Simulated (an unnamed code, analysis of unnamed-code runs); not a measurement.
# Where Ag_Ca puts its levels in the gap of CaO (Fm-3m)

Aim: at which Fermi levels does Ag_Ca in CaO (Fm-3m) change its charge? The model is a cell of 64 host atoms with 1 Ca taken out and 1 Ag put in.

Calculated with the unnamed code; place-levels on LDA runs: charge-transition levels and formation energies with image-charge correction and potential alignment at the atomic sites.

## 1. The structure

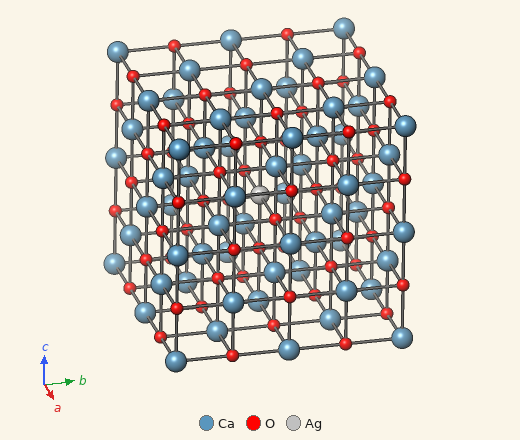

The cell as given, slightly off an axis (calcium blue, oxygen red, silver light grey). Some periodic images of atoms are drawn too.

The cell holds 64 atoms: 31 Ca, 32 O and 1 Ag. Its edges and angles: a = 9.416 Å, b = 9.416 Å, c = 9.416 Å, α = 90.0°, β = 90.0°, γ = 90.0°. It derives from CaO (space group Fm-3m). Nearest the centre at fractional (0.500, 0.500, 0.500): Ag57 at 0.00 Å, O63 at 2.35 Å, O62 at 2.35 Å, O61 at 2.35 Å, O31 at 2.35 Å, O46 at 2.35 Å, O53 at 2.35 Å, Ca58 at 3.33 Å.

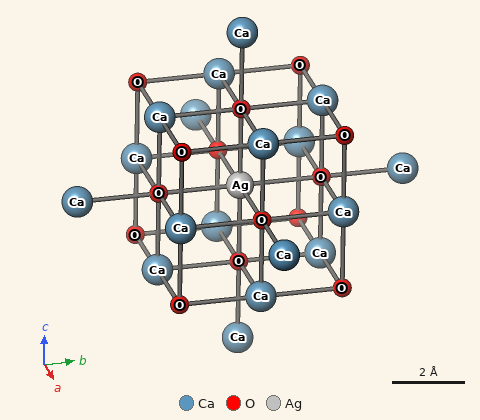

The atoms within 5 Å of the centre.

Known beforehand: the electronic dielectric constant, 3.86, and the static one, 15.75, from a response run on this crystal (DFPT, PBEsol) at that run's own cell.

The cell's shortest repeat is 9.4 Å.

## 2. What was run first

A transition level is the Fermi level at which two charge states cost the same, so each charge needs its own total energy, at its own relaxed structure.

Random displacements of about 0.05 Å break the site symmetry at the start, so that the relaxation can reach a distorted minimum if there is one. Forces are taken at the zone centre alone. The cell holds 1 electron more than the neutral one, with a uniform background that keeps it neutral on the whole.

The sampling was tested on the host first: at the k-points planned (1x1x1 Gamma-centred) its energy lies 0.051 eV an atom from the dense-mesh value, so the final energies take a denser sampling.

One state's input; the others differ in charge, spin, start and seed, and in occupations where the table says so.

qm1.relax_smeared/input.yaml

```yaml
crystal:
  lattice:
    - [9.41582367, 0.0, 0.0]
    - [0.0, 9.41582367, 0.0]
    - [0.0, 0.0, 9.41582367]
  atoms:
    - { symbol: Ca, position: [0.0, 0.0, 0.0] }
    - { symbol: Ca, position: [0.0, 0.25, 0.25] }
[... 9 atom lines left out ...]
    - { symbol: Ca, position: [0.25, 0.25, 0.5] }
[... 6 atom lines left out ...]
    - { symbol: Ca, position: [0.25, 0.5, 0.25] }
[... 7 atom lines left out ...]
    - { symbol: Ca, position: [0.25, 0.5, 0.75] }
    - { symbol: Ca, position: [0.25, 0.75, 0.5] }
[... 2 atom lines left out ...]
    - { symbol: O, position: [0.25, 0.5, 0.5] }
[... 2 atom lines left out ...]
    - { symbol: Ca, position: [0.5, 0.25, 0.25] }
[... 7 atom lines left out ...]
    - { symbol: Ca, position: [0.5, 0.25, 0.75] }
[... 1 atom line left out ...]
    - { symbol: Ca, position: [0.75, 0.25, 0.5] }
[... 1 atom line left out ...]
    - { symbol: O, position: [0.5, 0.25, 0.5] }
[... 3 atom lines left out ...]
    - { symbol: Ca, position: [0.5, 0.75, 0.25] }
    - { symbol: Ca, position: [0.75, 0.5, 0.25] }
[... 1 atom line left out ...]
    - { symbol: O, position: [0.5, 0.5, 0.25] }
[... 3 atom lines left out ...]
    - { symbol: Ag, position: [0.5, 0.5, 0.5] }
    - { symbol: Ca, position: [0.5, 0.75, 0.75] }
    - { symbol: Ca, position: [0.75, 0.5, 0.75] }
    - { symbol: Ca, position: [0.75, 0.75, 0.5] }
    - { symbol: O, position: [0.5, 0.5, 0.75] }
    - { symbol: O, position: [0.5, 0.75, 0.5] }
    - { symbol: O, position: [0.75, 0.5, 0.5] }
    - { symbol: O, position: [0.75, 0.75, 0.75] }
  host:
    repeats: [2, 2, 2]
    atoms:
      - { symbol: Ca, position: [0.0, 0.0, 0.0] }
      - { symbol: Ca, position: [0.0, 0.5, 0.5] }
      # ... 6 more atoms of the perfect host
total_charge: -1
basis:
  ecutwfc: 420
  xc_grid: 2
hamiltonian:
  xc: lda
kpoints:
  mp_grid: { grid: [1, 1, 1] }
scf:
  occupations: { method: fermi_dirac, width: 0.01 }
  max_iter: 60
output:
  forces: true
  charged_corrections:
    epsilon: 3.86
    static_epsilon: 15.75
    defect_position: [0.5, 0.5, 0.5]
relax:
  f_tol: 0.01
  max_steps: 80
  random_displacement: { amplitude: 0.05, seed: 8677 }
checkpoint:
  write: "../qm1.relax_smeared.run"
  compress: false
  write_wavefunctions: true
  write_every: 100000
```

On the command line:

```console
> dft run input.yaml --threads 8 --pin off --max-ram 14131MiB --backend cpu --events-out ev --progress --plain --runs-dir out
```

Defect states can disperse in a cell of this size, so the energy is taken again at a 2×2×2 shifted mesh, on the relaxed structure.

The run of this state that the levels use, under LDA:

qm1.point/input.yaml

```yaml
crystal:
  checkpoint: "../qm1.relax_smeared.run"
  host: checkpoint
total_charge: -1
basis:
  ecutwfc: 420
  xc_grid: 2
hamiltonian:
  xc: lda
kpoints:
  mp_grid: { grid: [2, 2, 2], shift: [0.5, 0.5, 0.5] }
scf:
  occupations: { method: fermi_dirac, width: 0.01 }
  max_iter: 60
output:
  forces: true
  eigenvalues: true
  charged_corrections:
    epsilon: 3.86
    static_epsilon: 15.75
    defect_position: [0.5, 0.5, 0.5]
  eigenstates: { localisation: true }
  populations: true
  band_densities: [{ bands: [v1, v1] }, { bands: [c1, c1] }]
  write_density: true
  write_potential: true
  volumetric_format: npy
  elf: true
checkpoint:
  write: "../qm1.point.run"
  compress: false
  write_wavefunctions: false
  write_every: 100000
```

Relaxations under LDA at the zone centre alone; times on 8 threads of Arm Neoverse N1, shared host:

| charge | moment (μB) | occupations | outcome | steps | largest displacement against the far atoms (Å) | time |
| --- | --- | --- | --- | --- | --- | --- |
| −1 | 0 | fermi-dirac | converged | 5 | 0.12 | 26 s |
| 0 | 1 | fermi-dirac | converged | 18 | 0.11 | 3.9 min |

Single points under LDA at a 2×2×2 shifted mesh; times on 8 threads of Arm Neoverse N1, shared host:

| charge | moment (μB) | occupations | outcome | time |
| --- | --- | --- | --- | --- |
| −1 | 0 | fermi-dirac | converged | 82 s |
| 0 | 1 | fermi-dirac | converged | 35 s |

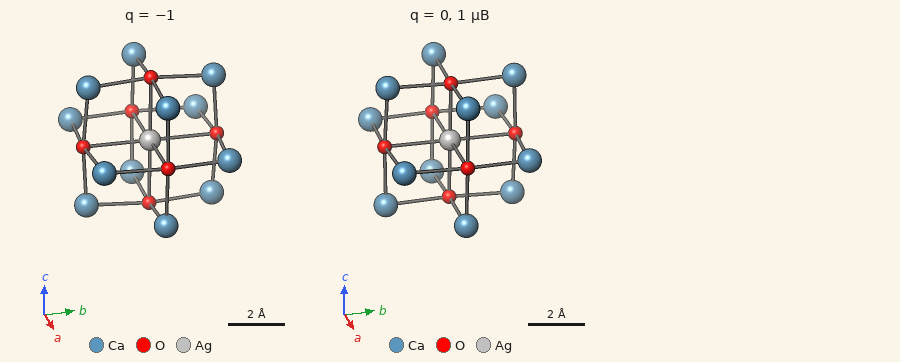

The structures near the centre after relaxation with LDA, by charge.

Distances (Å) from Ag57 to the nearest atoms after relaxation with LDA:

| charge | moment (μB) | 1. | 2. | 3. | 4. | 5. | 6. |
| --- | --- | --- | --- | --- | --- | --- | --- |
| −1 | 0 | O 2.47 | O 2.47 | O 2.47 | O 2.47 | O 2.47 | O 2.47 |
| 0 | 1 | O 2.25 | O 2.25 | O 2.43 | O 2.44 | O 2.44 | O 2.44 |

## 3. Levels against the band edges, LDA

A charged cell interacts with its images and the background, and its potential has another zero than the host's. place-levels removes the first by a point-charge model, screened by the static dielectric constant since the ions have relaxed around the charge, and the second by comparing potentials at atoms far from the defect.

The host is a run of the defect-free crystal in the same cutoffs, grids and k-points, so that basis and sampling errors cancel in part in the differences. The host is run in a cell of 8 atoms on a matching mesh. Its band edges are searched through the zone by a band path, so the gap is smaller than, or equal to, that on the mesh. Chemical potentials are energies per atom of Ca (fcc) and Ag (fcc), run with the same functional and cutoff.

levels.point.yaml

```yaml
host:
  run: host.point.run
states: [qm1.point.run, q0_M1.point.run]
geometry_from:
  qm1.point.run: qm1.relax_smeared.run
  q0_M1.point.run: q0_M1.relax_smeared.run
chemical_potentials:
  Ca:
    energy: -1772.602463
    dataset: <sha256 of the dataset>
  Ag:
    energy: -7458.153763
    dataset: <sha256 of the dataset>
epsilon: 3.86
static_epsilon: 15.75
vertical:
  - { from: qm1.point.run, to: qm1.point_neutral.run }
```

On the command line:

```console
> dft place-levels levels.point.yaml -- --threads 8 --pin off --max-ram 14131MiB
```

Numbers of over 12 decimals in the logs are rounded to 6 here.

Log:

```text
(0/-1) 0.866 eV above the valence edge, 2.586 eV under the conduction edge
formation energy of charge 0: +6.654 eV with the Fermi level at the valence edge
formation energy of charge -1: +7.519 eV with the Fermi level at the valence edge
vertical -1 to 0: no energy, since no alignment is typed
  the change from vertical[0].from (qm1.point.run) to vertical[0].to (qm1.point_neutral.run): by its potential at epsilon 3.86 it stands at 0.500 0.500 0.500, with an rms radius of about 2.1 Å (1.2 1.2 1.2 Å across the planes of the cell's vectors); [...]
  edges by lda, gap 3.451 eV; the host is sampled to repeats of 26.63 Å
  the defect's cells are sampled to repeats of 26.63 Å, like sampling
  charge 0: +0.000 eV for its dipole among its images, +0.000 omitted
  charge -1: -80282.5155 eV with its correction of -0.003 eV, at epsilon 15.75, aligned at sites: +0.1407 eV, mean over 37 atomic sites at or beyond 4.71 Å from the defect at [0.5000, 0.5000, 0.5000], with +0.000000 for the charge's moments and without [...]
  of states[1] (q0_M1.point.run): it set out from the moments of a save, which an earlier run chose (saved_moments_taken)
  vertical[0].to (qm1.point_neutral.run): levels filled in part (TS 0.014 eV): its energy is of no whole electron's
```

Wall time 0.38 s (8 threads of Arm Neoverse N1, shared host).

Levels between the charges placed, in eV above the valence top:

|  | gap (eV) | (0/−1) |
| --- | --- | --- |
| LDA | 3.45 | 0.87 |

Corrections by state:

| charge | moment (μB) | image terms and alignment (eV) | band filling (eV) | ε used | over the lowest of its charge, as the program ranks them, band filling apart (eV) |
| --- | --- | --- | --- | --- | --- |
| 0 | 1.0 | 0.000 | - | - | 0.000 |
| −1 | 0.0 | -0.003 | - | 15.75 | 0.000 |

The charged structures listed were also run neutral, and place-levels reads from each pair, by the potential or the spins, how wide the charge is by which they differ; that can be the carrier of either run.

| charge | rms radius (Å) | spread where it is widest against the cell (Å) | wide from (Å) | reading |
| --- | --- | --- | --- | --- |
| −1 | 2.1 | 1.20 | 1.63 | narrow |

The neutral runs of these pairs need not share the spin of the lowest neutral state, and very wide values only mean spread over the cell.

From the program's caveats on the states, each cut to its opening words:

- charge 0 (1 μB): it set out from the moments of a save, which an earlier run chose

The host's formation energy from the elements is -3.343 eV per atom; it sets how far the chemical potentials can move.

Limit set by the element alone; other compounds of these elements are not counted. Chemical potentials from the elements' reference states: Ca 0.00 eV, O -6.69 eV, Ag 0.00 eV. Formation energies (Ca-rich), with the Fermi level at the valence top and at the conduction bottom (gap 3.45 eV):

| charge | at valence top (eV) | at conduction bottom (eV) | correction included (eV) |
| --- | --- | --- | --- |
| 0 | 6.65 | 6.65 | 0.00 |
| −1 | 7.52 | 4.07 | 0.00 |

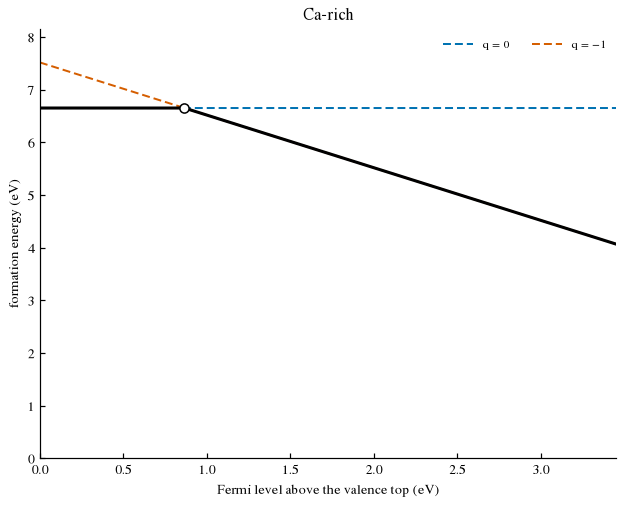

Formation energy against Fermi level; the thick line follows the lowest charge state and circles mark the transition levels.

Limit set by the element alone; other compounds of these elements are not counted. Chemical potentials from the elements' reference states: O 0.00 eV, Ca -6.69 eV, Ag 0.00 eV. Formation energy by charge state (O-rich; gap 3.45 eV):

| charge | at valence top (eV) | at conduction bottom (eV) | correction included (eV) |
| --- | --- | --- | --- |
| 0 | -0.03 | -0.03 | 0.00 |
| −1 | 0.83 | -2.62 | 0.00 |

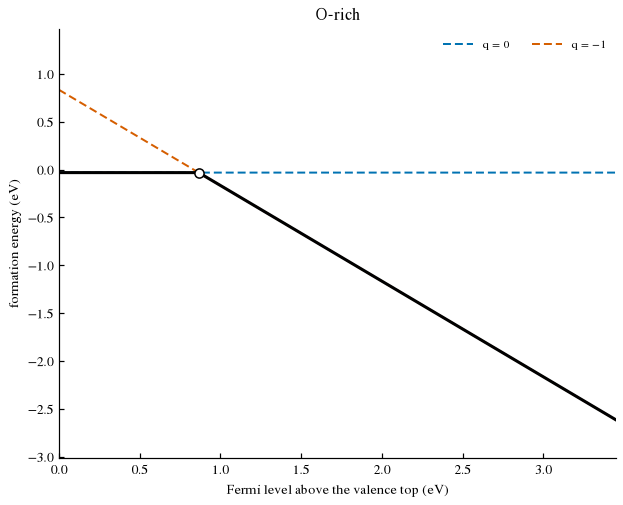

Formation energy against Fermi level; the thick line follows the lowest charge state and circles mark the transition levels.

The charge transition levels (eV, zero at the valence-band top of the host):

|  | conduction bottom | valence top |
| --- | --- | --- |
| Ag_Ca | 3.45 | 0.00 |

|  | level | energy (eV) |
| --- | --- | --- |
| Ag_Ca | (0/−1) | 0.87 |

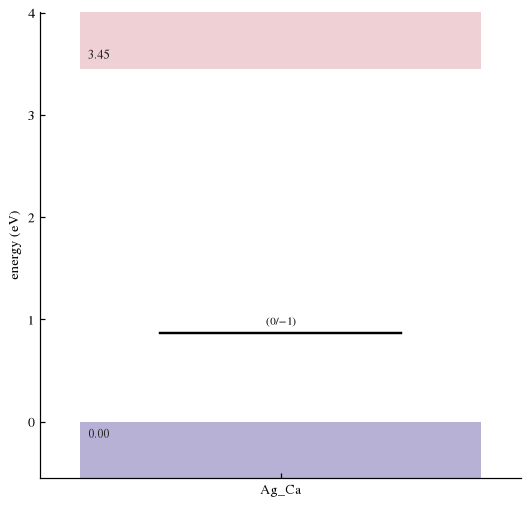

Charge transition levels. Shaded: valence and conduction bands.

## 4. Summary of results

```
gap of the host                                                          : 3.45 eV (LDA)
level (0/minus 1)                                                        : 0.87 eV above the valence top
lowest of the charges placed, just above the valence top (0.02 eV)       : 0
lowest of the charges placed, just below the conduction bottom (0.02 eV) : −1
lowest formation energy at mid-gap of the charges run, Ca-rich           : 5.79 eV
lowest formation energy at mid-gap of the charges run, O-rich            : -0.89 eV
```

What this shows: Of the charges placed (−1 and 0), the lowest changes at 0.87 eV (0/−1) above the valence top, in a gap of 3.45 eV. Charges above 0 and below −1 were not placed, so these runs say nothing of levels that involve them. States placed: 0 at 1 μB; −1 at 0 μB. Other spin states or structures, where not listed, weren't placed. Ag is taken at its element; compounds, which aren't counted here, bound the chemical potentials and would shift these formation energies. The lowest formation energy (O-rich) is negative across the gap, so the defect would form by itself: these chemical potentials lie beyond what competing compounds allow, or the host is unstable against it. Keep in mind: LDA makes the gap too small and tends to spread out bound carriers; where a gas molecule sets a chemical potential or the host's formation energy, its binding is uncorrected; spin–orbit coupling, which can matter with heavy atoms, is left out; force components of up to 0.19 eV/Å remain in a run at the final settings.

[Logs are printed without paths, hosts, clocks, repeated set-up lines and the standing remarks that a program may print on its own settings, such as how far it seeks lower states.]

[Hosts, paths, dates, database ids (printed as entryN), source tags and the programs' standing remarks are cut or masked in the printed files.]

[Where a table of states has a column of steps, it counts the stored structures, which are thinned; the runs took as many ionic steps or more.]

[A defect's name tells the site on which it was built; relaxed atoms can leave that site.]

[For some hosts the program warned that the k-mesh of the response run may be too coarse for force constants and the static dielectric constant; such warnings are not shown here.]
